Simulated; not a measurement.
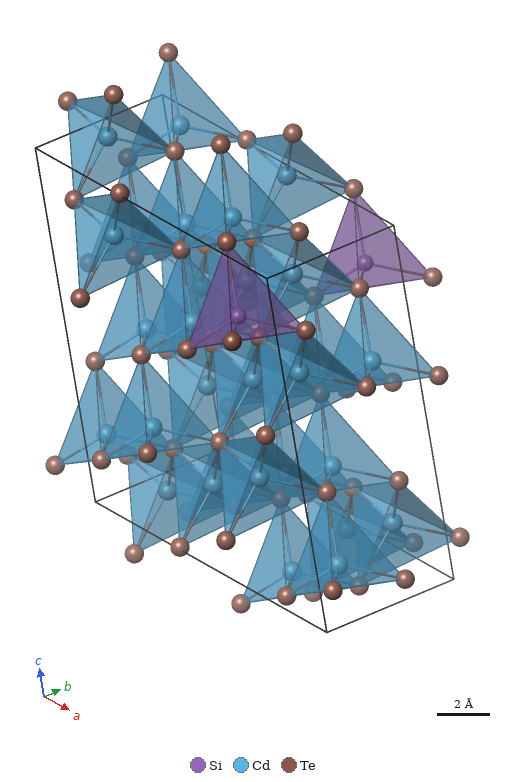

Figure 1. The structure as given in the input (polyhedral view of the cell of the calculation, seen slightly off an axis; polyhedra are completed across the faces of the cell). An atom can appear more than once, as a periodic image.

Geometry relaxation of Cd23SiTe24 (part 1 of 3)

- system: Cd23SiTe24 (defect cell, 48 atoms in the cell)
- method: DFT PBE, scalar-relativistic, plane waves, PAW, spin-polarised

The structure derives from a Materials Project entry.

### The program's output
```
settings of this run that can trade accuracy for cost: output.eigenvalues: false. Do not mix this run's numbers with those of runs without the same settings; the input reference describes each key
Engine: dft, aarch64-unknown-linux-gnu
Pseudopotentials: kind: paw
Pseudopotential: Si, paw, valence charge 4, recommended cutoff 420 eV (normal), Si.paw
Pseudopotential: Cd, paw, valence charge 20, recommended cutoff 420 eV (normal), Cd.paw
Pseudopotential: Te, paw, valence charge 16, recommended cutoff 420 eV (normal), Te.paw
Functional definition: PBE
  parameter kappa = 0.804
  parameter beta = 0.06672455060314922
  exchange = pbe_x(kappa = kappa, mu = beta*pi^2/3)
  correlation = pbe_c(beta = beta)
Crystal: 48 atoms, lattice volume = 1696.052 Å³
Basis set: ecut = 420 eV, 33185 PW (Γ), exchange–correlation on 150×150×216 points (8 copies of the dense FFT grid, shifted against one another)
Bands: 511, of which v1, the nominal top of the filled ones, is band 424 counted from 1 (423 counted from 0)
Symmetry: 1 space group operations
Space group: P1 (ITA 1), of the structure as read, at distance tolerance 1.2e-4 Å
Magnetic group: BNS 1.1 (UNI 1), of the structure as read, at distance tolerance 1.2e-4 Å
k-points: 1
Non-local potential: Si, projectors of the file, l = 0: 2, l = 1: 2, l = 2: 2
Non-local potential: Cd, projectors of the file, l = 0: 3, l = 1: 2, l = 2: 2, l = 3: 1
Non-local potential: Te, projectors of the file, l = 0: 2, l = 1: 2, l = 2: 2, l = 3: 2
PAW form: soft (Blöchl's): semilocal exchange-correlation on the pseudo side does not see the compensation charge
PAW one-centre angular grid: Si, 110 points (default); XC on 64 Gauss nodes
PAW one-centre angular grid: Cd, 590 points (default); XC on 64 Gauss nodes
PAW one-centre angular grid: Te, 590 points (default); XC on 64 Gauss nodes
Initial density: superposition of atomic densities (chi_scale 0.1, normalization cell)
Starting moments: Σ|m| = 2.5 μB on 5 of 48 sites
Initial wavefunctions: pseudopotential atomic-orbital guess
Functional: x = pbe(κ = 0.804, μ = 0.2195149727645171), c = pbe(β = 0.06672455060314922)
iter 1 solved again at ethr=2.11e-3 eV; its pass at ethr=3.10e-3 eV (dr2=1.79e1 eV) is discarded
SCF iter   1: F=—  HF=-358032.045734 eV  |F-HF|=—  |Δ(HF+E_count)|=         —  Δρ=1.35e-2 (↑1.31e-2 ↓1.35e-2)  dr2=1.80e1  dr2_m=6.81e-1  M=0.000 μB ∫|m|=0.312 μB  β_m=0.30  ethr=2.11e-3  ⟨swp⟩=3.0  Hψ=4967  notcnv=0
preconditioner: auto → Resta (q_TF=auto, 2.431 Å⁻¹)  ε∞=4.1  [insulator: Δε(μ)=0.900 eV  Ē_g=10.469 eV  σ=0.050 eV  W_gap=1.00  n_scr=420 (ndim 8)  ℏωp=18.6 eV  f_vac=0.163  D(μ)=0.00/eV (n_scr^D=0)  ε∞_Penn≈4.1]
spin=Collinear: Resta preconditioning applied to the charge; magnetization (m = ρ↑ − ρ↓) channel mixes plain (no charge-response kernel on spin).
SCF iter   2: F=—  HF=-358028.846034 eV  |F-HF|=—  |Δ(HF+E_count)|=    3.20e0  Δρ=9.29e-3 (↑9.07e-3 ↓9.29e-3)  dr2=8.03e0  dr2_m=3.38e-1  M=0.000 μB ∫|m|=0.243 μB  β_m=0.30  ethr=2.11e-3  ⟨swp⟩=2.0  Hψ=1196  notcnv=0
SCF iter   3: F=—  HF=-358026.758877 eV  |F-HF|=—  |Δ(HF+E_count)|=    2.09e0  Δρ=5.05e-3 (↑5.05e-3 ↓4.94e-3)  dr2=5.86e-1  dr2_m=1.68e-1  M=0.000 μB ∫|m|=0.193 μB  β_m=0.30  ethr=9.47e-4  ⟨swp⟩=3.0  Hψ=1572  notcnv=0  defer=162
SCF iter   4: F=—  HF=-358026.757060 eV  |F-HF|=—  |Δ(HF+E_count)|=   1.82e-3  Δρ=2.83e-3 (↑2.68e-3 ↓2.83e-3)  dr2=1.28e-1  dr2_m=8.38e-2  M=0.000 μB ∫|m|=0.145 μB  β_m=0.30  ethr=6.91e-5  ⟨swp⟩=2.0  Hψ=2036  notcnv=0  defer=162
SCF iter   5: F=—  HF=-358026.742994 eV  |F-HF|=—  |Δ(HF+E_count)|=   1.41e-2  Δρ=1.79e-3 (↑1.73e-3 ↓1.79e-3)  dr2=2.39e-2  dr2_m=4.18e-2  M=0.000 μB ∫|m|=0.111 μB  β_m=0.30  ethr=1.51e-5  ⟨swp⟩=2.0  Hψ=1271  notcnv=0  defer=162
SCF iter   6: F=—  HF=-358026.765379 eV  |F-HF|=—  |Δ(HF+E_count)|=   2.24e-2  Δρ=1.17e-3 (↑1.16e-3 ↓1.17e-3)  dr2=2.19e-3  dr2_m=2.09e-2  M=0.000 μB ∫|m|=0.085 μB  β_m=0.30  ethr=2.82e-6  ⟨swp⟩=2.0  Hψ=1284  notcnv=0  defer=162
SCF iter   7: F=—  HF=-358026.769949 eV  |F-HF|=—  |Δ(HF+E_count)|=   4.57e-3  Δρ=8.32e-4 (↑8.22e-4 ↓8.32e-4)  dr2=1.14e-3  dr2_m=1.05e-2  M=0.000 μB ∫|m|=0.065 μB  β_m=0.30  ethr=2.58e-7  ⟨swp⟩=2.0  Hψ=1365  notcnv=0  defer=162
Mixer restart at iter 7: flushing history
spin-set hold released at iteration 7 (site moments contracting): the magnetisation degrees of freedom join the quasi-Newton model from the next iteration; the mixer history was flushed
SCF iter   8: F=—  HF=-358026.772119 eV  |F-HF|=—  |Δ(HF+E_count)|=   2.17e-3  Δρ=5.91e-4 (↑5.83e-4 ↓5.91e-4)  dr2=7.75e-4  dr2_m=5.25e-3  M=0.000 μB ∫|m|=0.050 μB  β_m=0.65  ethr=1.35e-7  ⟨swp⟩=2.0  Hψ=1006  notcnv=0  defer=162
SCF iter   9: F=—  HF=-358026.775444 eV  |F-HF|=—  |Δ(HF+E_count)|=   3.33e-3  Δρ=3.38e-5 (↑3.38e-5 ↓3.33e-5)  dr2=1.08e-4  dr2_m=7.32e-6  M=0.000 μB ∫|m|=0.008 μB  β_m=0.82  ethr=9.14e-8  ⟨swp⟩=2.0  Hψ=1365  notcnv=0  defer=162
SCF iter  10: F=—  HF=-358026.775712 eV  |F-HF|=—  |Δ(HF+E_count)|=   2.68e-4  Δρ=1.42e-5 (↑1.31e-5 ↓1.42e-5)  dr2=2.94e-5  dr2_m=4.10e-7  M=0.000 μB ∫|m|=0.002 μB  β_m=0.91  ethr=1.27e-8  ⟨swp⟩=2.0  Hψ=1284  notcnv=0  defer=162
SCF iter  11: F=-358026.775795 eV  HF=-358026.775796 eV  |F-HF|=9.52e-7  |Δ(HF+E_count)|=   8.43e-5  Δρ=5.91e-6 (↑4.34e-6 ↓5.91e-6)  dr2=5.41e-6  dr2_m=7.66e-8  M=0.000 μB ∫|m|=0.001 μB  ethr=3.47e-9  ⟨swp⟩=3.0  Hψ=2279  notcnv=0
WARN: the starting moments were not kept: the SCF closed with an absolute magnetisation of 7.9e-4 μB, where they sum to 2.5 μB in size (5 sites). That is at most 0.1 of that sum. Measured as dr2_m measures the in/out step, that magnetisation stands 8.0e-9 eV from none, at or under the dr2_threshold of 6.3e-5 eV: it is no larger than a step whose dr2_m would equal this threshold. The system may hold no moment; this SCF shows only that its start led to no more than that. To try another start: raise the starting moments (crystal.atoms[].spin, magnetization.per_species, magnetization.initial_magnetization, or on a non-collinear deck that types none of these the spinor_matrix: blocks that start its atoms; where the total moment is fixed, keep their sum and leave initial_magnetization as it is; typed ones take the place of any that the run laid by itself, positive ones on a crystal's lanthanoids without a Hubbard term where scf.initial_density.shell_occupations: [] is typed) or, if the notice of its spin-set hold's release reads "site moments contracting" or "site moments show no strong build", lengthen the hold (scf.mixing.spin_hold: { on: { confirm: 4 } }). Each may lead to a state that holds a moment. A second SCF, from the converged charge density, with the starting moments and any scf.initial_density.shell_occupations laid on it anew, would have followed, and was not run: the deck does not ask for one (magnetization.retry_lost_moments is false, the default). To let it run, set magnetization.retry_lost_moments: true and run the deck again, where that key's refused combinations let it; where memory then withholds it, that run's warning says so.
SCF 1 converged in 11 iterations: F = -358026.775795 eV  dr2 = 5.41e-6
  greatest PAW one-centre occupation: 1.000 electrons in one spin orbital (limit 2), on the Cd atom at site 11 (counted from 0), in its partial waves of l = 0
relax step   1: F+E_penalty+E_count = -358026.77579548 eV  Δ(F+E_penalty+E_count) = +0.000e0 eV  max|allowed force component| = 7.156e-1 eV/Å  Δτ_max = 0.0000 Å  (11 SCF iters, dr2 threshold 6.25e-5 eV, accepted)
Initial density: handed on by an earlier stage of this run
Starting moments: Σ|m| = 2.5 μB on 5 of 48 sites; this step starts from the density that it was given
Initial wavefunctions: those handed on with the density
iter 1 solved again at ethr=2.02e-5 eV; its pass at ethr=3.10e-3 eV (dr2=1.71e-1 eV) is discarded
SCF iter   1: F=—  HF=-358027.051037 eV  |F-HF|=—  |Δ(HF+E_count)|=         —  Δρ=2.80e-3 (↑2.42e-3 ↓2.80e-3)  dr2=1.60e-1  dr2_m=8.33e-2  M=0.000 μB ∫|m|=0.086 μB  β_m=0.30  ethr=2.02e-5  ⟨swp⟩=2.0  Hψ=4116  notcnv=0  defer=46
preconditioner: auto → Resta (q_TF=auto, 2.431 Å⁻¹)  ε∞=3.9  [insulator: Δε(μ)=0.834 eV  Ē_g=10.893 eV  σ=0.050 eV  W_gap=1.00  n_scr=420 (ndim 8)  ℏωp=18.6 eV  f_vac=0.190  D(μ)=0.00/eV (n_scr^D=0)  ε∞_Penn≈3.9]
spin=Collinear: Resta preconditioning applied to the charge; magnetization (m = ρ↑ − ρ↓) channel mixes plain (no charge-response kernel on spin).
SCF iter   2: F=—  HF=-358027.057993 eV  |F-HF|=—  |Δ(HF+E_count)|=   6.96e-3  Δρ=1.97e-3 (↑1.76e-3 ↓1.97e-3)  dr2=7.02e-2  dr2_m=4.26e-2  M=0.000 μB ∫|m|=0.072 μB  β_m=0.64  ethr=1.89e-5  ⟨swp⟩=2.0  Hψ=1142  notcnv=0  defer=46
SCF iter   3: F=—  HF=-358027.074234 eV  |F-HF|=—  |Δ(HF+E_count)|=   1.62e-2  Δρ=2.14e-4 (↑2.14e-4 ↓2.11e-4)  dr2=1.80e-3  dr2_m=3.62e-4  M=0.000 μB ∫|m|=0.013 μB  β_m=0.73  ethr=8.28e-6  ⟨swp⟩=2.5  Hψ=1531  notcnv=0  defer=46
SCF iter   4: F=—  HF=-358027.076107 eV  |F-HF|=—  |Δ(HF+E_count)|=   1.87e-3  Δρ=4.97e-5 (↑4.97e-5 ↓4.37e-5)  dr2=3.18e-4  dr2_m=3.36e-6  M=0.000 μB ∫|m|=0.003 μB  β_m=0.77  ethr=2.13e-7  ⟨swp⟩=2.0  Hψ=1605  notcnv=0  defer=93
SCF iter   5: F=—  HF=-358027.076177 eV  |F-HF|=—  |Δ(HF+E_count)|=   6.95e-5  Δρ=2.36e-5 (↑2.36e-5 ↓2.11e-5)  dr2=6.17e-5  dr2_m=1.52e-6  M=0.000 μB ∫|m|=0.001 μB  β_m=0.88  ethr=3.74e-8  ⟨swp⟩=2.0  Hψ=1603  notcnv=0  defer=125
SCF iter   6: F=-358027.076212 eV  HF=-358027.076209 eV  |F-HF|=3.03e-6  |Δ(HF+E_count)|=   3.26e-5  Δρ=8.10e-6 (↑7.57e-6 ↓8.10e-6)  dr2=8.99e-6  dr2_m=4.27e-8  M=0.000 μB ∫|m|=0.000 μB  ethr=3.77e-9  ⟨swp⟩=3.5  Hψ=2592  notcnv=0
the starting moments were not kept: the SCF closed with an absolute magnetisation of 2.0e-4 μB, where they sum to 2.5 μB in size (5 sites). That is at most 0.1 of that sum. Measured as dr2_m measures the in/out step, that magnetisation stands 6.0e-10 eV from none, at or under the dr2_threshold of 3.2e-5 eV: it is no larger than a step whose dr2_m would equal this threshold.
SCF 2 converged in 6 iterations: F = -358027.076212 eV  dr2 = 8.99e-6
  greatest PAW one-centre occupation: 1.000 electrons in one spin orbital (limit 2), on the Cd atom at site 8 (counted from 0), in its partial waves of l = 0
relax step   2: F+E_penalty+E_count = -358027.07621222 eV  Δ(F+E_penalty+E_count) = -3.004e-1 eV  max|allowed force component| = 1.519e-1 eV/Å  Δτ_max = 0.1986 Å  (6 SCF iters, dr2 threshold 3.20e-5 eV, accepted)
SCF iter   1: F=—  HF=-358027.092391 eV  |F-HF|=—  |Δ(HF+E_count)|=         —  Δρ=8.37e-4 (↑7.74e-4 ↓8.37e-4)  dr2=2.95e-2  dr2_m=5.83e-3  M=0.000 μB ∫|m|=0.024 μB  β_m=0.30  ethr=4.05e-5  ⟨swp⟩=6.0  Hψ=2329  notcnv=0  defer=162
preconditioner: auto → Resta (q_TF=auto, 2.431 Å⁻¹)  ε∞=3.9  [insulator: Δε(μ)=0.845 eV  Ē_g=10.888 eV  σ=0.050 eV  W_gap=1.00  n_scr=420 (ndim 8)  ℏωp=18.6 eV  f_vac=0.190  D(μ)=0.00/eV (n_scr^D=0)  ε∞_Penn≈3.9]
spin=Collinear: Resta preconditioning applied to the charge; magnetization (m = ρ↑ − ρ↓) channel mixes plain (no charge-response kernel on spin).
SCF iter   2: F=—  HF=-358027.091022 eV  |F-HF|=—  |Δ(HF+E_count)|=   1.37e-3  Δρ=5.99e-4 (↑5.64e-4 ↓5.99e-4)  dr2=1.31e-2  dr2_m=3.00e-3  M=0.000 μB ∫|m|=0.018 μB  β_m=0.64  ethr=3.48e-6  ⟨swp⟩=1.0  Hψ=1176  notcnv=0  defer=162
SCF iter   3: F=—  HF=-358027.091192 eV  |F-HF|=—  |Δ(HF+E_count)|=   1.70e-4  Δρ=9.02e-5 (↑9.02e-5 ↓8.31e-5)  dr2=4.85e-4  dr2_m=2.77e-5  M=0.000 μB ∫|m|=0.004 μB  β_m=0.70  ethr=1.55e-6  ⟨swp⟩=2.0  Hψ=1404  notcnv=0  defer=162
SCF iter   4: F=—  HF=-358027.091231 eV  |F-HF|=—  |Δ(HF+E_count)|=   3.91e-5  Δρ=2.45e-5 (↑2.45e-5 ↓2.36e-5)  dr2=6.92e-5  dr2_m=3.22e-7  M=0.000 μB ∫|m|=0.001 μB  β_m=0.75  ethr=5.71e-8  ⟨swp⟩=2.0  Hψ=1517  notcnv=0  defer=162
SCF iter   5: F=—  HF=-358027.092531 eV  |F-HF|=—  |Δ(HF+E_count)|=   1.30e-3  Δρ=9.76e-6 (↑9.26e-6 ↓9.76e-6)  dr2=8.45e-6  dr2_m=3.39e-7  M=0.000 μB ∫|m|=0.000 μB  β_m=0.87  ethr=8.17e-9  ⟨swp⟩=2.0  Hψ=1404  notcnv=0  defer=162
SCF iter   6: F=—  HF=-358027.092537 eV  |F-HF|=—  |Δ(HF+E_count)|=   6.65e-6  Δρ=3.27e-6 (↑3.27e-6 ↓3.02e-6)  dr2=1.35e-6  dr2_m=1.07e-8  M=0.000 μB ∫|m|=0.000 μB  β_m=0.89  ethr=9.97e-10  ⟨swp⟩=2.0  Hψ=1524  notcnv=0  defer=162
SCF iter   7: F=—  HF=-358027.092538 eV  |F-HF|=—  |Δ(HF+E_count)|=   1.09e-6  Δρ=9.82e-7 (↑9.82e-7 ↓9.65e-7)  dr2=1.18e-7  dr2_m=5.16e-10  M=0.000 μB ∫|m|=0.000 μB  β_m=0.94  ethr=1.60e-10  ⟨swp⟩=2.0  Hψ=1524  notcnv=0  defer=162
SCF iter   8: F=-358027.092539 eV  HF=-358027.092539 eV  |F-HF|=6.69e-9  |Δ(HF+E_count)|=   1.80e-7  Δρ=4.67e-7 (↑4.67e-7 ↓4.61e-7)  dr2=2.38e-8  dr2_m=4.27e-11  M=0.000 μB ∫|m|=0.000 μB  ethr=1.18e-11  ⟨swp⟩=4.0  Hψ=2353  notcnv=0
the starting moments were not kept: the SCF closed with an absolute magnetisation of 7.5e-6 μB, where they sum to 2.5 μB in size (5 sites). That is at most 0.1 of that sum. Measured as dr2_m measures the in/out step, that magnetisation stands 1.0e-12 eV from none, at or under the dr2_threshold of 1.0e-7 eV: it is no larger than a step whose dr2_m would equal this threshold.
SCF 3 converged in 8 iterations: F = -358027.092539 eV  dr2 = 2.38e-8
  greatest PAW one-centre occupation: 1.000 electrons in one spin orbital (limit 2), on the Cd atom at site 7 (counted from 0), in its partial waves of l = 0
relax step   3: F+E_penalty+E_count = -358027.09253852 eV  Δ(F+E_penalty+E_count) = -1.633e-2 eV  max|allowed force component| = 7.076e-2 eV/Å  Δτ_max = 0.0549 Å  (8 SCF iters, accepted)
```

Timing: the run behind this (48 atoms in its input) took 87 s of wall time on 8 threads of Arm Neoverse V1, with a peak memory of 4.2 GiB. The command was `dft run input.yaml --threads 8 --pin off --max-ram 16384MiB --backend cpu --events-out ev --progress --plain --runs-dir out`. The host was shared, so the time is rough. The program was a development build.
